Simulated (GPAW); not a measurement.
# I K-edge XANES of AgI (F-43m), part 2 of 3

Aim: the dependence of the I K near-edge features of AgI (F-43m) on volume.

GPAW 26.7.0; X-ray absorption from dipole matrix elements to empty bands, plane-wave PAW revPBE.

So far. Step 2 (The field without a hole): The mesh shows a gap of 1.49 eV, so the hole is first treated in a charged cell, without the excited electron.

The database entry behind the starting cell differs from later determinations by our own check (about 0.3 % short), so it need not match the best structure at ambient conditions.

### Step 4. Spectrum with FCH, I atom 1

The holes are 6.5 Å apart. In GPAW the data set carries the hole's charge, so charge=0 means a charged cell and charge=-1 a neutral one. The excited electron is left out and a uniform background balances the charge. After the field has converged, empty bands are computed with the density fixed and the dipole matrix elements are summed.

The absorber has 4 Ag at 2.80 Å (tetrahedral, site symmetry -43m).

Contents of xas.py:

```python
import numpy as np
from ase import Atoms
from ase.parallel import parprint, paropen
from gpaw import GPAW, PW, FermiDirac, Mixer, MixerDif, setup_paths
from gpaw.test import gen
setup_paths.insert(0, '.')
gen('I', name='fch1s', xcname='revPBE', corehole=(1, 0, 1), write_xml=True)
from gpaw.mpi import world
world.barrier()

atoms = Atoms('I4Ag4',
    cell=[[0, 0, 6.473],
     [6.473, 0, 0],
     [0, 6.473, 0]],
    scaled_positions=[[0.75, 0.75, 0.75],
     [0.75, 0.25, 0.25],
     [0.25, 0.25, 0.75],
     [0.25, 0.75, 0.25],
     [0, 0, 0],
     [0, 0.5, 0.5],
     [0.5, 0.5, 0],
     [0.5, 0, 0.5]],
    pbc=True)
atoms.calc = calc = GPAW(legacy_gpaw=True, mode=PW(430), xc='revPBE', setups={0: 'fch1s'},
    kpts={'size': (3, 3, 3), 'gamma': True}, occupations=FermiDirac(0.02),
    charge=0, mixer=Mixer(0.1, 5, 50), maxiter=150,
    convergence={'density': 0.0001}, txt='scf.txt')
energy = atoms.get_potential_energy() + calc.get_reference_energy()
ef = calc.get_fermi_level()
out = dict(energy=energy, fermi=ef, forces=atoms.get_forces().tolist())
parprint(f'all-electron energy {energy:.4f} eV, Fermi level {ef:.4f} eV')
ev = np.array([[calc.get_eigenvalues(k, s) for k in range(len(calc.get_ibz_k_points()))] for s in range(calc.get_number_of_spins())])
out['homo'], out['lumo'], out['counts'] = ev[ev < ef].max(), ev[ev > ef].min(), sorted(set((ev < ef).sum((0, 2)).tolist()))
out['filled'] = (ev[:, 0] < ef).sum(1).tolist()

from ase.units import Ha
from gpaw.xas import dipole_matrix_elements
nb = int(calc.get_number_of_electrons() / 2) + 164
top, nb = nb, nb + 8 + nb // 12
nscf = calc.fixed_density(kpts={'size': (3, 3, 3), 'gamma': True}, nbands=nb,
    convergence={'bands': top, 'eigenstates': 1e-5}, maxiter=60, txt='nscf.txt')
cell = atoms.cell.array
ops = [cell.T @ U.T @ np.linalg.inv(cell.T) for U in nscf.wfs.kd.symmetry.op_scc]
filled = [48]  # bands filled in the ground state, by spin
E = np.arange(-6, 34, 0.1)
fwhm = np.interp(E, [4, 25], [10.6, 10.6])
Y, X, zero, highest = 0, 0, 1e9, 1e9
for spin in range(nscf.get_number_of_spins()):
    wfs = nscf.wfs
    A = dipole_matrix_elements(wfs.setups[0])
    eps = np.zeros((wfs.kd.nibzkpts, nb))
    d = np.zeros((3, A.shape[1], wfs.kd.nibzkpts, nb), complex)
    for kpt in wfs.kpt_u:
        if kpt.s == spin and 0 in kpt.P_ani:
            eps[kpt.k] = kpt.eps_n * Ha
            d[:, :, kpt.k] = (kpt.weight * wfs.nspins / 2) ** 0.5 * np.inner(A, kpt.P_ani[0])
    world.sum(eps)
    world.sum(d)
    T = np.einsum('amkn,bmkn->abkn', d, d.conj()).real
    T = sum(np.einsum('ai,ijkn,bj->abkn', R, T, R) for R in ops) / len(ops)
    empty = np.ones_like(eps, bool) & (np.arange(nb) >= filled[spin])
    zero, highest = min(zero, eps[empty].min()), min(highest, eps[:, top - 1].min())
    lines = [(eps, T, empty)] if spin == 0 else lines + [(eps, T, empty)]
for eps, T, empty in lines:
    f = np.einsum('aakn->akn', T).reshape(3, -1)
    x = eps.ravel() - zero
    w = np.interp(x, E, fwhm) / 2.35482
    g = np.exp(-0.5 * ((E[:, None] - x) / w) ** 2) / (w * (2 * np.pi) ** 0.5)
    Y = Y + (f * empty.ravel()) @ g.T
    X = X + (f * ~empty.ravel()) @ g.T
out.update(E=E.round(2).tolist(), xas=Y.tolist(), xes=X.tolist(), zero=zero, valid=highest - zero, nk=len(eps), nb=nb)
for i in range(0, len(E), 10):
    parprint(f'{E[i]:7.2f}', *(f'{v:10.3e}' for v in Y[:, i]))
import json
with paropen('out.json', 'w') as f:
    json.dump(out, f)
```

Run with:

```
$ OMP_NUM_THREADS=1 mpirun -n 2 gpaw python xas.py
```

Numbers of over 12 decimals in the logs are rounded to 6 here.

The log of the run:

```text
Input parameters:
  convergence: {density: 0.0001}
  kpts: {gamma: True,
         size: (3, 3, 3)}
  maxiter: 150
  mixer: {backend: pulay,
          beta: 0.1,
          method: separate,
          nmaxold: 5,
          weight: 50}
  mode: {ecut: 430.0,
         name: pw}
  occupations: {fixmagmom: False,
                name: fermi-dirac,
                width: 0.02}
  setups: {0: fch1s}
  xc: revPBE

Initialize ...

[... PAW data sets ...]

Reference energy: -1319323.675728  # eV

Spin-paired calculation

[... convergence settings ...]
Symmetries present (total): 6
  [... symmetry matrices ...]

27 k-points: 3 x 3 x 3 Monkhorst-Pack grid
6 k-points in the irreducible part of the Brillouin zone
       k-points in crystal coordinates                weights
   0:     0.00000000    0.00000000    0.00000000          1/27
   1:     0.33333333    0.00000000   -0.33333333          6/27
   2:     0.33333333    0.00000000    0.00000000          6/27
   3:     0.33333333    0.33333333   -0.33333333          6/27
   4:     0.33333333    0.33333333    0.00000000          6/27
   5:     0.33333333    0.33333333    0.33333333          2/27

Wave functions: Plane wave expansion
  Cutoff energy: 430.000 eV
  Number of coefficients (min, max): 5449, 5522
  Pulay-stress correction: 0.000000 eV/Ang^3 (de/decut=0.000000)
  Using FFTW library
  Wavefunction extrapolation:
    Improved wavefunction reuse through dual PAW basis

Occupation numbers: Fermi-Dirac:
  width: 0.0200  # eV

Eigensolver
   Davidson(niter=2)

Densities:
  Coarse grid: 32*32*32 grid
  Fine grid: 64*64*64 grid
  Total Charge: 1.000000

Density mixing:
  Method: separate
  Backend: pulay
  Linear mixing parameter: 0.1
  old densities: 5
  Width of damping distribution: 1.1
  Damping of long wavelength oscillations: 50

[... Hamiltonian set-up ...]
Number of atoms: 8
Number of atomic orbitals: 64
Number of bands in calculation: 62
Number of valence electrons: 96
Bands to converge: occupied

... initialized

Initializing position-dependent things.

Density initialized from atomic densities
Creating initial wave functions:
  62 bands from LCAO basis set

                      I
            I

         Ag
              IAg
                    I

                 Ag
       Ag

Atomic positions and initial magnetic moments

Positions:
   0 I      4.854750    4.854750    4.854750    ( 0.0000,  0.0000,  0.0000)
   1 I      1.618250    1.618250    4.854750    ( 0.0000,  0.0000,  0.0000)
   2 I      1.618250    4.854750    1.618250    ( 0.0000,  0.0000,  0.0000)
   3 I      4.854750    1.618250    1.618250    ( 0.0000,  0.0000,  0.0000)
   4 Ag     0.000000    0.000000    0.000000    ( 0.0000,  0.0000,  0.0000)
   5 Ag     3.236500    3.236500    0.000000    ( 0.0000,  0.0000,  0.0000)
   6 Ag     3.236500    0.000000    3.236500    ( 0.0000,  0.0000,  0.0000)
   7 Ag     0.000000    3.236500    3.236500    ( 0.0000,  0.0000,  0.0000)

Unit cell:
           periodic     x           y           z      points  spacing
  1. axis:    yes    0.000000    0.000000    6.473000    32     0.2023
  2. axis:    yes    6.473000    0.000000    0.000000    32     0.2023
  3. axis:    yes    0.000000    6.473000    0.000000    32     0.2023

  Lengths:   6.473000   6.473000   6.473000
  Angles:   90.000000  90.000000  90.000000

Effective grid spacing dv^(1/3) = 0.2023

iter:   1   -30.696250
iter:   2   -30.119904   -1.68  -1.47
iter:   3   -29.413420   -1.56  -1.55
iter:   4   -29.407495   -2.96  -1.83
iter:   5   -29.767524   -1.88  -1.83
iter:   6   -29.418250   -2.34  -2.00
iter:   7   -29.396967   -2.82  -2.51
iter:   8   -29.397082c  -4.20  -3.07
iter:   9   -29.399391c  -3.85  -3.13
iter:  10   -29.397105c  -4.15  -3.14
iter:  11   -29.397792c  -4.63  -3.46
iter:  12   -29.397076c  -4.69  -3.39
iter:  13   -29.397083c  -6.18  -4.06c
iter:  14   -29.397082c  -6.73  -4.31c
iter:  15   -29.397083c  -7.03  -4.59c
iter:  16   -29.397082c  -7.74c -4.74c

Converged after 16 iterations.

Dipole moment: (0.455316, 0.455316, 0.455316) |e|*Ang

Energy contributions relative to reference atoms: (reference = -1319323.675728)

Kinetic:        +25.995981
Potential:      -39.360082
External:        +0.000000
XC:             -16.461567
Entropy (-ST):   -0.000000
Local:           +0.428586
SIC:             +0.000000
--------------------------
Free energy:    -29.397082
Extrapolated:   -29.397082

Showing only first 2 kpts
 Kpt  Band  Eigenvalues  Occupancy
  0    46      3.13888    2.00000
  0    47      3.13889    2.00000
  0    48      4.64617    0.00000
  0    49      7.05909    0.00000

  1    46      2.36920    2.00000
  1    47      2.89638    2.00000
  1    48      6.22709    0.00000
[...]
Fermi level: 4.06505

Gap: 1.507 eV
Transition (v -> c):
  (s=0, k=0, n=47, [0.00, 0.00, 0.00]) -> (s=0, k=0, n=48, [0.00, 0.00, 0.00])
No difference between direct/indirect transitions

Forces in eV/Ang:
  0 I    -0.00001   -0.00001   -0.00001
  1 I     0.00002    0.00002   -0.00001
  2 I     0.00002   -0.00001    0.00002
  3 I    -0.00001    0.00002    0.00002
  4 Ag    0.44536    0.44536    0.44536
  5 Ag   -0.44535   -0.44535    0.44535
  6 Ag   -0.44535    0.44535   -0.44535
  7 Ag    0.44535   -0.44535   -0.44535
Scalar-relativistic atomic revPBE calculation for I (Iodine, Z=53)
Core hole in 1s state (1s occupation: 1.0)
750 radial gridpoints.
|------------------------------------------------|
|------------------------------------------------|
[... the atom generator's iteration count ...]

Energy contributions:
-------------------------
Kinetic:    +6128.750778
XC:          -163.073368
Potential: -11855.319375
-------------------------
Total:      -5889.641965

state      eigenvalue         ekin         rmax
-----------------------------------------------
1s^1.0 : -1236.942997  1562.292916        0.017
2s^2.0 :  -194.443618   333.573035        0.098
2p^6.0 :  -176.464351   316.167577        0.078
3s^2.0 :   -40.108334    98.097283        0.281
3p^6.0 :   -34.013327    91.425842        0.273
3d^10.0:   -24.443994    84.015493        0.226
4s^2.0 :    -7.528632    28.224026        0.665
4p^6.0 :    -5.556297    24.627137        0.694
4d^10.0:    -2.562535    18.494111        0.747
5s^2.0 :    -1.053983     5.164408        1.627
5p^5.0 :    -0.624543     3.584196        1.876
-----------------------------------------------
(units: Bohr and Hartree)

Generating PAW setup
Kinetic energy of the core from tauc = 6276.296051477113
Cutoffs:
rc(s)=2.200
rc(p)=2.200
rc(d)=2.200
rc(vbar)=1.980
rc(comp)=2.200
rc(nct)=2.200

Kinetic energy of the core states: 6100.500980
Charge: 1.0
Core electrons: 45.0
Valence electrons: 7.0
Pseudo-core charge: 1.370063
Shape function alpha=2.066
Pseudo-electron charge 9.482390
state    eigenvalue         norm
--------------------------------
5s(2) :    -1.053983     1.374436
*s    :    -0.053983
5p(5) :    -0.624543     1.072691
*p    :     0.375457
*d    :     0.000000
--------------------------------

Diagonalizing with gridspacing h=0.050

state   all-electron     PAW
-------------------------------
5s:      -1.053983    -1.054458
5p:      -0.624543    -0.624973
*d:                   -0.155465
*f:                   -0.023623
-------------------------------
all-electron energy -1319353.0728 eV, Fermi level 4.0651 eV
[...]
31.00  1.156e-08  1.156e-08  1.156e-08
  32.00  1.148e-08  1.148e-08  1.148e-08
  33.00  1.134e-08  1.134e-08  1.134e-08
```

Wall time 99 s (2 MPI ranks of Arm Neoverse V2, shared host); peak memory 0.41 GiB; 3.3 min of CPU time.

The I K spectrum, I atom 1, full core hole (charged cell) (energy from the lowest empty level; intensity scaled to a mean of 1 over the first 20 eV):

```
E (eV)  intensity
  -2.0       0.32
  -0.5       0.46
   1.0       0.62
   2.5       0.77
   4.0       0.90
   5.5       0.99
   7.0       1.04
   8.5       1.06
  10.0       1.07
  11.5       1.07
  13.0       1.08
  14.5       1.09
  16.0       1.11
  17.5       1.12
  19.0       1.13
  20.5       1.14
  22.0       1.15
  23.5       1.16
  25.0       1.18
  26.5       1.19
  28.0       1.20
  29.5       1.20
  31.0       1.20
```

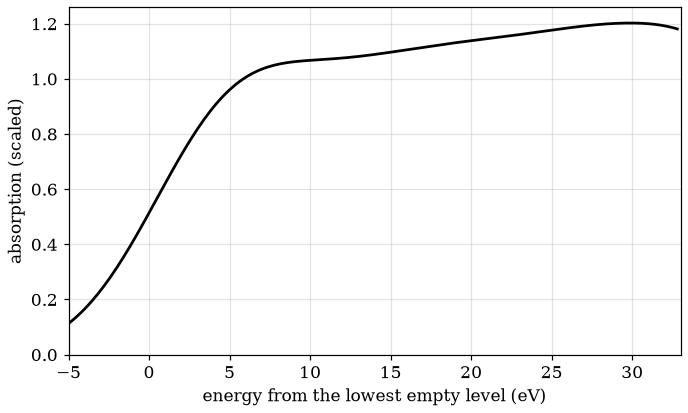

The I K edge.

Main maxima below 27 eV (height): no clear maximum. A K edge sees empty p states on the absorber.

The energy difference (zero at 33274 eV) isn't read as a photon energy: for so heavy an absorber the terms left out (the hole's spin, the functional's error) amount to tens of eV or more.

### Step 5. Supercell without a hole, the energy reference

The cell changes for the next run, so it gets a reference energy of its own.

The cell differs from the one that the last finished run ended in (a 6.473 → 6.273 Å, b 6.473 → 6.273 Å, c 6.473 → 6.273 Å).

Contents of scf.py:

```python
import numpy as np
from ase import Atoms
from ase.parallel import parprint, paropen
from gpaw import GPAW, PW, FermiDirac, Mixer, MixerDif, setup_paths
from gpaw.test import gen
setup_paths.insert(0, '.')
gen('I', name='nch1s', xcname='revPBE', corehole=(1, 0, 0), write_xml=True)
from gpaw.mpi import world
world.barrier()

atoms = Atoms('I4Ag4',
    cell=[[0, 0, 6.2726743],
     [6.2726743, 0, 0],
     [0, 6.2726743, 0]],
    scaled_positions=[[0.75, 0.75, 0.75],
     [0.75, 0.25, 0.25],
     [0.25, 0.25, 0.75],
     [0.25, 0.75, 0.25],
     [0, 0, 0],
     [0, 0.5, 0.5],
     [0.5, 0.5, 0],
     [0.5, 0, 0.5]],
    pbc=True)
atoms.calc = calc = GPAW(legacy_gpaw=True, mode=PW(430), xc='revPBE', setups={0: 'nch1s'},
    kpts={'size': (3, 3, 3), 'gamma': True}, occupations=FermiDirac(0.02),
    charge=0, mixer=Mixer(0.1, 5, 50), maxiter=150,
    convergence={'density': 0.0001}, txt='scf.txt')
energy = atoms.get_potential_energy() + calc.get_reference_energy()
ef = calc.get_fermi_level()
out = dict(energy=energy, fermi=ef, forces=atoms.get_forces().tolist())
parprint(f'all-electron energy {energy:.4f} eV, Fermi level {ef:.4f} eV')
ev = np.array([[calc.get_eigenvalues(k, s) for k in range(len(calc.get_ibz_k_points()))] for s in range(calc.get_number_of_spins())])
out['homo'], out['lumo'], out['counts'] = ev[ev < ef].max(), ev[ev > ef].min(), sorted(set((ev < ef).sum((0, 2)).tolist()))
out['filled'] = (ev[:, 0] < ef).sum(1).tolist()
import json
with paropen('out.json', 'w') as f:
    json.dump(out, f)
```

Run with:

```
$ OMP_NUM_THREADS=1 mpirun -n 2 gpaw python scf.py
```

The log of the run:

```text
Input parameters:
  convergence: {density: 0.0001}
  kpts: {gamma: True,
         size: (3, 3, 3)}
  maxiter: 150
  mixer: {backend: pulay,
          beta: 0.1,
          method: separate,
          nmaxold: 5,
          weight: 50}
  mode: {ecut: 430.0,
         name: pw}
  occupations: {fixmagmom: False,
                name: fermi-dirac,
                width: 0.02}
  setups: {0: nch1s}
  xc: revPBE

Initialize ...

[...]
5s(2) :    -0.636574     1.300942
*s    :     0.363426
5p(5) :    -0.258981     1.051400
*p    :     0.741019
*d    :     0.000000
--------------------------------

Diagonalizing with gridspacing h=0.050

state   all-electron     PAW
-------------------------------
5s:      -0.636574    -0.636963
5p:      -0.258981    -0.259287
*d:                    0.032953
*f:                    0.070574
-------------------------------
all-electron energy -1352621.7889 eV, Fermi level 5.1489 eV
[key lines of the parts left out:]
Converged after 14 iterations.
Dipole moment: (-0.000001, -0.000001, -0.000001) |e|*Ang
Free energy:    -15.894423
Fermi level: 5.14891
```

Run time: 20 s. Hardware: 2 MPI ranks; peak memory 0.25 GiB.

Reference energy: -1352621.789 eV with the cores included.

### Step 6. Spectrum with FCH, I atom 1

Shorter bonds are expected to push antibonding states and scattering resonances up, and longer ones down; the cell is scaled to test that.

Changed against the first core-hole run: volume scale from 1 to 0.91.

Changes to xas.py since step 4:

```diff
@@ -11,5 +11,5 @@
 atoms = Atoms('I4Ag4',
-    cell=[[0, 0, 6.473],
-     [6.473, 0, 0],
-     [0, 6.473, 0]],
+    cell=[[0, 0, 6.2726743],
+     [6.2726743, 0, 0],
+     [0, 6.2726743, 0]],
     scaled_positions=[[0.75, 0.75, 0.75],
@@ -37,3 +37,3 @@
 from gpaw.xas import dipole_matrix_elements
-nb = int(calc.get_number_of_electrons() / 2) + 164
+nb = int(calc.get_number_of_electrons() / 2) + 149
 top, nb = nb, nb + 8 + nb // 12
```

Run with:

```
$ OMP_NUM_THREADS=1 mpirun -n 2 gpaw python xas.py
```

The log of the run:

```text
Input parameters:
  convergence: {density: 0.0001}
  kpts: {gamma: True,
         size: (3, 3, 3)}
  maxiter: 150
  mixer: {backend: pulay,
          beta: 0.1,
          method: separate,
          nmaxold: 5,
          weight: 50}
  mode: {ecut: 430.0,
         name: pw}
  occupations: {fixmagmom: False,
                name: fermi-dirac,
                width: 0.02}
  setups: {0: fch1s}
  xc: revPBE

Initialize ...

[...]
*p    :     0.375457
*d    :     0.000000
--------------------------------

Diagonalizing with gridspacing h=0.050

state   all-electron     PAW
-------------------------------
5s:      -1.053983    -1.054458
5p:      -0.624543    -0.624973
*d:                   -0.155465
*f:                   -0.023623
-------------------------------
all-electron energy -1319352.9205 eV, Fermi level 5.1458 eV
[...]
32.00  1.133e-08  1.133e-08  1.133e-08
  33.00  1.120e-08  1.120e-08  1.120e-08
[key lines of the parts left out:]
Converged after 15 iterations.
Dipole moment: (0.414053, 0.414053, 0.414053) |e|*Ang
Free energy:    -29.244817
Fermi level: 5.14582
```

Run time: 88 s. Hardware: 2 MPI ranks; peak memory 0.38 GiB; 2.9 min of CPU time.

```
E (eV)  first run  this run
  -2.0       0.32      0.32
  -1.0       0.41      0.42
   0.0       0.51      0.52
   1.0       0.62      0.63
   2.0       0.72      0.74
   3.0       0.82      0.84
   4.0       0.90      0.92
   5.0       0.96      0.98
   6.0       1.01      1.03
   7.0       1.04      1.06
   8.0       1.05      1.07
   9.0       1.06      1.07
  10.0       1.07      1.07
  11.0       1.07      1.07
  12.0       1.08      1.07
  13.0       1.08      1.07
  14.0       1.09      1.07
  15.0       1.10      1.08
  16.0       1.11      1.08
  17.0       1.11      1.09
  18.0       1.12      1.10
  19.0       1.13      1.11
  20.0       1.14      1.12
  21.0       1.15      1.12
  22.0       1.15      1.13
  23.0       1.16      1.14
  24.0       1.17      1.14
  25.0       1.18      1.15
  26.0       1.18      1.16
  27.0       1.19      1.16
  28.0       1.20      1.17
  29.0       1.20      1.17
  30.0       1.20      1.17
  31.0       1.20      1.16
  32.0       1.19      1.15
```

The scaled spectrum changes by 2 % r.m.s. The highest intensity below 24 eV stays at 23.8 eV.

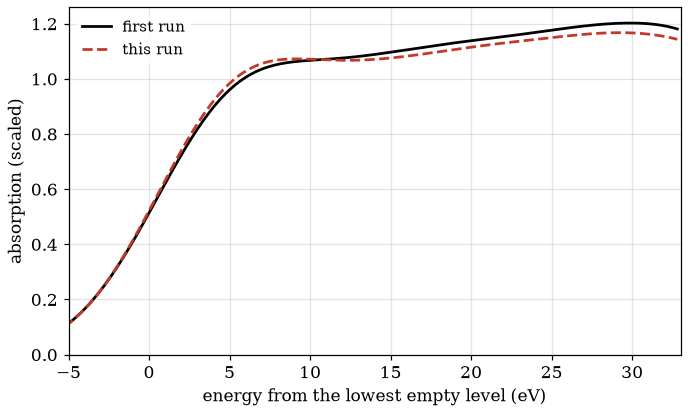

The effect of the change (volume scale from 1 to 0.91).

The photon energy of the zero moves by +0.31 eV.

### Step 7. Supercell without a hole, the energy reference

The cell changes for the next run, so it gets a reference energy of its own.

The cell differs from the one that the last finished run ended in (a 6.273 → 6.341 Å, b 6.273 → 6.341 Å, c 6.273 → 6.341 Å).

Changes to scf.py since step 5:

```diff
@@ -11,5 +11,5 @@
 atoms = Atoms('I4Ag4',
-    cell=[[0, 0, 6.2726743],
-     [6.2726743, 0, 0],
-     [0, 6.2726743, 0]],
+    cell=[[0, 0, 6.34086088],
+     [6.34086088, 0, 0],
+     [0, 6.34086088, 0]],
     scaled_positions=[[0.75, 0.75, 0.75],
```

Run with:

```
$ OMP_NUM_THREADS=1 mpirun -n 2 gpaw python scf.py
```

The log of the run:

```text
Input parameters:
  convergence: {density: 0.0001}
  kpts: {gamma: True,
         size: (3, 3, 3)}
  maxiter: 150
  mixer: {backend: pulay,
          beta: 0.1,
          method: separate,
          nmaxold: 5,
          weight: 50}
  mode: {ecut: 430.0,
         name: pw}
  occupations: {fixmagmom: False,
                name: fermi-dirac,
                width: 0.02}
  setups: {0: nch1s}
  xc: revPBE

Initialize ...

[...]
5s(2) :    -0.636574     1.300942
*s    :     0.363426
5p(5) :    -0.258981     1.051400
*p    :     0.741019
*d    :     0.000000
--------------------------------

Diagonalizing with gridspacing h=0.050

state   all-electron     PAW
-------------------------------
5s:      -0.636574    -0.636963
5p:      -0.258981    -0.259287
*d:                    0.032953
*f:                    0.070574
-------------------------------
all-electron energy -1352622.1818 eV, Fermi level 4.7499 eV
[key lines of the parts left out:]
Converged after 13 iterations.
Dipole moment: (-0.000013, -0.000013, -0.000013) |e|*Ang
Free energy:    -16.287279
Fermi level: 4.74992
```

Elapsed: 18 s, on 2 MPI ranks; peak memory 0.26 GiB; 35 s of CPU time.

Reference energy: -1352622.182 eV with the cores included.

(Part 2 of 3 ends here.)

[Banner, clock and machine lines of the logs are left out without a mark of their own.]

[Logs are printed without paths, hosts, clocks, repeated set-up lines and the standing remarks that a program may print on its own settings, such as how far it seeks lower states.]

[Hosts, paths, dates, database ids (printed as entryN), source tags and the programs' standing remarks are cut or masked in the printed files.]

[Lists of maxima count a maximum above −3 eV only where it reaches 4 % of the highest in the window and stands out from its surroundings by 2 % of it (1.5 % where it reaches 55 %); shoulders and weaker maxima are passed over, and of the rest the first, up to two pre-edge ones and the few strongest are named.]
